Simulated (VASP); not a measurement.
# PbO: electron bands by LDA and TB-mBJ

Litharge (PbO) in the tetragonal space group P4/nmm, a = 3.948 Å and c = 4.872 Å. The same cell and path were run with LDA and TB-mBJ in VASP. Each set has its zero at its own valence-band top.

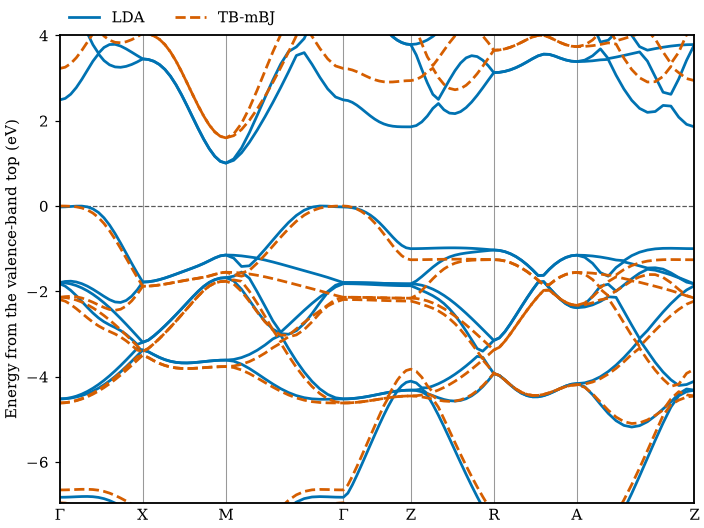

| functional | gap on the path (eV) | smallest vertical gap (eV) | valence top | conduction bottom |
| --- | --- | --- | --- | --- |
| LDA | 1.01 | 2.15 | between Γ and M (about 20 % of the way from Γ) | M |
| TB-mBJ | 1.60 | 3.15 | Γ | M |

TB-mBJ gives the widest gap on this path, 1.60 eV, and LDA the narrowest, 1.01 eV: 0.59 eV apart. The place of a band edge changes with the functional, as the table shows. The run leaves out spin–orbit coupling, which for Pb splits and shifts bands noticeably.

Unless a measurement is named, the values are calculated.

Measured cost of the runs behind these results (VASP, SCF and bands, PbO, 4 atoms, k-mesh 6×6×5, cutoff 520 eV), all on 4 MPI ranks of Intel Xeon 6975P-C (Granite Rapids), shared host:

| level | wall time |
| --- | --- |
| LDA | 29 s |
| TB-mBJ | 99 s |
